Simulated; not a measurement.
**ZnAu: varying the input**

The task: vary one input for ZnAu at random, run each variation, and where one fails, undo its changes one group at a time.

Method: DFT PBE, scalar-relativistic, plane waves, PAW for the reference; the trials change it, as their inputs show.

6 further runs of the same task are left out: 1 for a known fault of the program, 2 that didn't finish, 3 set aside as unsound or not needed.

## (1) The structure to begin with

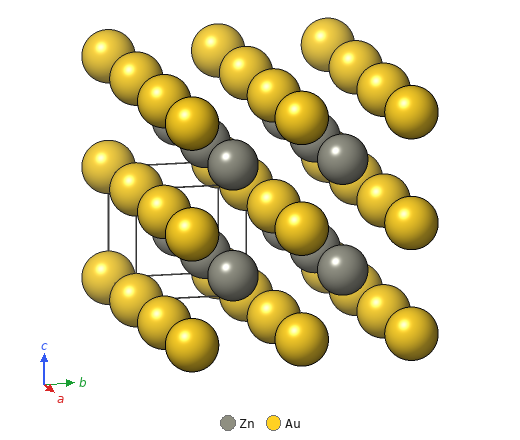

The starting structure, seen slightly off an axis (zinc grey, gold amber). 3×2×2 cells are drawn. Atoms on the faces are drawn again on the opposite ones.

Coordinates:

```xyz
2
Lattice="3.1501 0.0000 0.0000 0.0000 3.1501 0.0000 0.0000 0.0000 3.1501" Properties=species:S:1:pos:R:3 pbc="T T T"
Zn    1.5750    1.5750    1.5750
Au    0.0000    0.0000    0.0000
```

The structure comes from the Materials Project (structure only); it is used as listed.

## (2) The reference input

Input file input.yaml:

```yaml
crystal:
  lattice:
    - [3.15005251, 0.0, 0.0]
    - [0.0, 3.15005251, 0.0]
    - [0.0, 0.0, 3.15005251]
  atoms:
    - { symbol: Zn, position: [0.5, 0.5, 0.5] }
    - { symbol: Au, position: [0.0, 0.0, 0.0] }
basis:
  ecutwfc: 420
kpoints:
  mp_grid: { grid: [8, 8, 8] }
hamiltonian:
  xc: pbe
scf:
  occupations: { method: gaussian, width: 0.1 }
output:
  forces: true
  stress: true
  eigenvalues: true
```

Its results, from an earlier run: -8234.3877 eV/atom at zero smearing, pressure 4.70 GPa, largest force 0.000 eV/Å, no gap on the mesh, in 6 SCF cycles and 1.7 s.

The inputs are trials, many of them unsound on purpose. Their numbers show the effect of the settings and aren't properties of the material. Energies are extrapolated to zero smearing. Many trials also carry a cap on SCF cycles, which stays when other changes are undone.

## (3) Trial 1

input.yaml, as its differences from that of step 2:

```diff
@@ -11,5 +11,6 @@
 kpoints:
-  mp_grid: { grid: [8, 8, 8] }
+  mp_grid: { grid: [2, 2, 2] }
 hamiltonian:
   xc: pbe
+  dispersion: d3bjatm
 scf:
@@ -19,2 +20,2 @@
   stress: true
-  eigenvalues: true
+  eigenvalues: false
```

Command:

```
$ dft run input.yaml --threads 1 --pin off --max-ram 1331MiB --backend cpu --events-out ev --progress --plain --runs-dir out
```

What it wrote, shortened:

```text
settings of this run that can trade accuracy for cost: output.eigenvalues: false. Do not mix this run's numbers with those of runs without the same settings; the input reference describes each key
Warning: RAYON_NUM_THREADS=1 ignored (pool sized by the plan → 1); use --threads N
[...]
Pseudopotentials: kind: paw
Pseudopotential: Zn, paw, valence charge 12, recommended cutoff 420 eV (normal), Zn.paw
Pseudopotential: Au, paw, valence charge 19, recommended cutoff 420 eV (normal), Au.paw
Functional definition: PBE
[...]
Crystal: 2 atoms, lattice volume = 31.257 Å³
Basis set: ecut = 420 eV, 619 PW (Γ), exchange–correlation on 48×48×48 points (8 copies of the dense FFT grid, shifted against one another)
Bands: 20, of which v1, the nominal top of the filled ones, is band 16 counted from 1 (15 counted from 0)
Symmetry: 48 space group operations
Space group: Pm-3m (ITA 221), of the structure as read, at distance tolerance 3.2e-5 Å
k-points: 4 of 8
[...]
SCF iter   1: F=—  HF=-16469.123361 eV  |F-HF|=—  |Δ(HF+E_count)|=         —  Δρ=1.15e-2  dr2=1.87e-2  ethr=1.77e-3  ⟨swp⟩=5.5  Hψ=339  notcnv=0
[...]
SCF iter   7: F=-16469.121133 eV  HF=-16469.121133 eV  |F-HF|=8.59e-10  |Δ(HF+E_count)|=   2.66e-8  Δρ=4.75e-6  dr2=1.76e-9  ethr=2.23e-10  ⟨swp⟩=2.2  Hψ=255  notcnv=0
[...]
SCF converged after 7 iterations
Free energy (F): -16469.121133 eV
[...]
E sigma→0 (E₀):  -16469.107882 eV
Entropy (-TS):   -0.026501 eV (-13.250 meV/atom)
Fermi energy:    15.086758 eV
[...]
--- Forces (eV/Å), atoms counted from 1 ---
  atom   1  Zn     0.00000000     0.00000000     0.00000000
  atom   2  Au    -0.00000000    -0.00000000    -0.00000000
[...]
--- Stress (GPa, compression-positive) ---
       -0.397551      -0.000000       0.000000
       -0.000000      -0.397551       0.000000
        0.000000       0.000000      -0.397551
  P = ⅓ Tr σ = -0.3976 GPa (-3.976 kbar)
settings of this run that can trade accuracy for cost: output.eigenvalues: false. Do not mix this run's numbers with those of runs without the same settings; the input reference describes each key
```

It took 0.71 s on 1 thread of an x86-64 CPU, shared host; peak memory 0.34 GiB.

The run converges in 7 SCF iterations on 4 irreducible k-points: pressure -0.40 GPa.

## (4) Trial 2

input.yaml, as its differences from that of step 2:

```diff
@@ -15,3 +15,3 @@
 scf:
-  occupations: { method: gaussian, width: 0.1 }
+  occupations: { method: fermi_dirac }
 output:
```

Command:

```
$ dft run input.yaml --threads 1 --pin off --max-ram 1331MiB --backend cpu --events-out ev --progress --plain --runs-dir out
```

What it wrote, shortened:

```text
Warning: RAYON_NUM_THREADS=1 ignored (pool sized by the plan → 1); use --threads N
[...]
Pseudopotentials: kind: paw
Pseudopotential: Zn, paw, valence charge 12, recommended cutoff 420 eV (normal), Zn.paw
Pseudopotential: Au, paw, valence charge 19, recommended cutoff 420 eV (normal), Au.paw
Functional definition: PBE
[...]
Crystal: 2 atoms, lattice volume = 31.257 Å³
Basis set: ecut = 420 eV, 619 PW (Γ), exchange–correlation on 48×48×48 points (8 copies of the dense FFT grid, shifted against one another)
Bands: 20, of which v1, the nominal top of the filled ones, is band 16 counted from 1 (15 counted from 0)
Symmetry: 48 space group operations
Space group: Pm-3m (ITA 221), of the structure as read, at distance tolerance 3.2e-5 Å
k-points: 35 of 512
[...]
SCF iter   1: F=—  HF=-16468.780119 eV  |F-HF|=—  |Δ(HF+E_count)|=         —  Δρ=2.19e-3  dr2=1.42e-3  ethr=1.77e-3  ⟨swp⟩=5.1  Hψ=2922  notcnv=0
[...]
SCF iter   6: F=-16468.780947 eV  HF=-16468.780947 eV  |F-HF|=4.63e-9  |Δ(HF+E_count)|=   6.35e-8  Δρ=1.30e-5  dr2=2.57e-8  ethr=3.23e-10  ⟨swp⟩=5.0  Hψ=2685  notcnv=0
[...]
SCF converged after 6 iterations
Free energy (F): -16468.780947 eV
[...]
E sigma→0 (E₀):  -16468.773833 eV
Entropy (-TS):   -0.014228 eV (-7.114 meV/atom)
Fermi energy:    16.941312 eV
[...]
--- Forces (eV/Å), atoms counted from 1 ---
  atom   1  Zn     0.00000000    -0.00000000    -0.00000000
  atom   2  Au    -0.00000000     0.00000000     0.00000000
[...]
--- Stress (GPa, compression-positive) ---
        4.588087       0.000000       0.000000
       -0.000000       4.588087       0.000000
        0.000000       0.000000       4.588087
  P = ⅓ Tr σ = 4.5881 GPa (45.881 kbar)
--- Band table (eV; the first three rows and the last of 35) ---
  k-point 0: bands = ["-89.1519", "-40.5733", "-40.5733", "-40.5733", "6.4031", "8.8958", "8.8958", "9.5829", "9.5829", "9.5829", "11.5870", "11.5870", "13.2758", "13.2758", "13.2758", "21.9810", "21.9810", "21.9810", "25.8306", "29.0608"]
[...]
```

Wall time 1.2 s (1 thread of an x86-64 CPU, shared host); peak memory 0.35 GiB.

The run converges in 6 SCF iterations on 35 irreducible k-points: energy 0.80 meV per atom above the reference, pressure 4.59 GPa, no gap on the mesh.

## (5) Trial 3

input.yaml, as its differences from that of step 2:

```diff
@@ -9,3 +9,4 @@
 basis:
-  ecutwfc: 420
+  ecutwfc: "34 Ry"
+  ecutrho_ratio: 4
 kpoints:
@@ -14,2 +15,3 @@
   xc: pbe
+  dispersion: d3bj
 scf:
@@ -17,4 +19,4 @@
 output:
-  forces: true
-  stress: true
+  forces: false
+  stress: false
   eigenvalues: true
```

Command:

```
$ dft run input.yaml --threads 1 --pin off --max-ram 1331MiB --backend cpu --events-out ev --progress --plain --runs-dir out
```

What it wrote, shortened:

```text
Warning: RAYON_NUM_THREADS=1 ignored (pool sized by the plan → 1); use --threads N
[...]
Pseudopotentials: kind: paw
Pseudopotential: Zn, paw, valence charge 12, recommended cutoff 420 eV (normal), Zn.paw
Pseudopotential: Au, paw, valence charge 19, recommended cutoff 420 eV (normal), Au.paw
Functional definition: PBE
[...]
Crystal: 2 atoms, lattice volume = 31.257 Å³
Basis set: ecut = 462.593566181796 eV, 739 PW (Γ)
Bands: 20, of which v1, the nominal top of the filled ones, is band 16 counted from 1 (15 counted from 0)
Symmetry: 48 space group operations
Space group: Pm-3m (ITA 221), of the structure as read, at distance tolerance 3.2e-5 Å
k-points: 35 of 512
[...]
SCF iter   1: F=—  HF=-16469.867015 eV  |F-HF|=—  |Δ(HF+E_count)|=         —  Δρ=2.30e-3  dr2=1.67e-3  ethr=1.77e-3  ⟨swp⟩=5.1  Hψ=2958  notcnv=0
[...]
SCF iter   6: F=-16469.867711 eV  HF=-16469.867711 eV  |F-HF|=1.28e-8  |Δ(HF+E_count)|=   4.36e-8  Δρ=1.25e-5  dr2=2.14e-8  ethr=3.23e-10  ⟨swp⟩=5.0  Hψ=2382  notcnv=0
[...]
SCF converged after 6 iterations
Free energy (F): -16469.867711 eV
[...]
E sigma→0 (E₀):  -16469.867338 eV
Entropy (-TS):   -0.000746 eV (-0.373 meV/atom)
Fermi energy:    16.861134 eV
[...]
--- Band table (eV; the first three rows and the last of 35) ---
  k-point 0: bands = ["-89.1494", "-40.5701", "-40.5701", "-40.5701", "6.4030", "8.8948", "8.8948", "9.5815", "9.5815", "9.5815", "11.5883", "11.5883", "13.2785", "13.2785", "13.2785", "21.9806", "21.9806", "21.9806", "25.8310", "29.0587"]
[...]
```

Wall time 1.3 s (1 thread of an x86-64 CPU, shared host); peak memory 0.35 GiB.

The run converges in 6 SCF iterations on 35 irreducible k-points: no gap on the mesh.

## (6) Trial 4

Input file input.yaml:

```yaml
crystal:
  lattice:
    - [3.3002771067, 0.0, 0.0]
    - [0.0, 3.3002771067, 0.0]
    - [0.0, 0.0, 3.3002771067]
  atoms:
    - { symbol: Zn, position: [0.5, 0.5, 0.5] }
    - { symbol: Au, position: [0.0, 0.0, 0.0] }
basis:
  ecutwfc: 420
kpoints:
  mp_grid: { grid: [3, 2, 2] }
hamiltonian:
  xc: pbe
  hubbard:
    sites: [{ species: Zn, l: d, u: 8.4, j: 0.91 }]
    projectors: atomic
  dispersion: none
scf:
  occupations: { method: methfessel_paxton, width: 0.48 }
  n_extra_bands: 12
output:
  forces: true
  stress: true
  eigenvalues: true
  optics: { e_range: [0, 10], sigma: 0.2 }
magnetization:
  spin_polarized: true
  initial_magnetization: 4.0
```

Command:

```
$ dft run input.yaml --threads 1 --pin off --max-ram 1331MiB --backend cpu --events-out ev --progress --plain --runs-dir out
```

What it wrote, shortened:

```text
Warning: crystal.symmetry: narrowed to the stabiliser of the k-point mesh — unitary ops 48 → 16; excluded 32 operations that carry a point of the 3×2×2 mesh (shift [0, 0, 0]) off the mesh (the run samples exactly the mesh kpoints.mp_grid names, as under crystal.symmetry.detect: false, and [...]
Warning: RAYON_NUM_THREADS=1 ignored (pool sized by the plan → 1); use --threads N
scf.n_extra_bands = 12 over 16 filled bands (N_el = 31.0): the run solves 28 bands
[...]
Pseudopotentials: kind: paw
Pseudopotential: Zn, paw, valence charge 12, recommended cutoff 420 eV (normal), Zn.paw
Pseudopotential: Au, paw, valence charge 19, recommended cutoff 420 eV (normal), Au.paw
Functional definition: PBE
[...]
Crystal: 2 atoms, lattice volume = 35.946 Å³
Basis set: ecut = 420 eV, 739 PW (Γ), exchange–correlation on 48×48×48 points (8 copies of the dense FFT grid, shifted against one another)
Bands: 28, of which v1, the nominal top of the filled ones, is band 16 counted from 1 (15 counted from 0)
Symmetry: 16 space group operations
k-points: 6 of 12
[...]
Starting moments: Σ|m| = 4 μB on 2 of 2 sites
[...]
WARN: the starting moments were not kept: the SCF closed with an absolute magnetisation of 2.7e-6 μB, where they sum to 4 μB in size (2 sites). That is at most 0.1 of that sum. Measured as dr2_m measures the in/out step, that magnetisation stands 8.5e-13 eV from none, at or under the [...]
Absolute magnetization: 0.0000 μB (∫|ρ↑−ρ↓|, with the PAW one-centre terms)
Spin contamination: 0.0000 ħ² per cell (⟨S²⟩ above its minimum at these occupations)
Per-site moments (μB) at R_I (Å): [(5.470747637939716e-7, 1.1789760732462926), (-3.663459314912231e-7, 1.1789760732462926)]
Free energy (F): -16468.565471 eV
[...]
E sigma→0 (E₀):  -16468.561575 eV
Entropy (-TS):   -0.015588 eV (-7.794 meV/atom)
Fermi energy:    13.065300 eV
Step filling:    the computed levels leave a gap of 0.0000 eV = 0.0 smearing widths at the electron count; against every level under it full and every level over it empty, smearing changes F+E_penalty+E_count by -17.604 meV and its σ→0 estimate by -13.707 meV
[...]
--- DFT+U+J on-site energies (Liechtenstein; fll double counting; per corrected site; eV) ---
  site 0 (l=d): U=8.4000  J=0.9100  Tr N=9.9987  E_int=359.709518  E_dc=359.704821  E_U=0.004697
--- Forces (eV/Å), atoms counted from 1 ---
  atom   1  Zn    -0.00000000    -0.00000000     0.00000000
  atom   2  Au     0.00000000     0.00000000     0.00000000
[...]
--- Stress (GPa, compression-positive) ---
      -20.013803       0.000000       0.000000
        0.000000      -4.679054       0.000000
        0.000000       0.000000      -4.679054
  P = ⅓ Tr σ = -9.7906 GPa (-97.906 kbar)
--- Band table (eV; the first three rows and the last of 12) ---
[... band rows left out ...]
[...]
Occupation matrices written to <dir>
```

Run time: 29 s. Hardware: 1 thread of an x86-64 CPU, shared host; peak memory 0.55 GiB.

The run converges in 15 SCF iterations on 6 irreducible k-points: pressure -9.79 GPa, no gap on the mesh, cell moment 0.00 μB. It warns that the count of filled bands differs between k-points; that the starting moments were lost; that the state wasn't tested for a lower one; that the mesh lowers the symmetry. Under a U the state reached may not be the lowest.

[end of part 1 of 2]
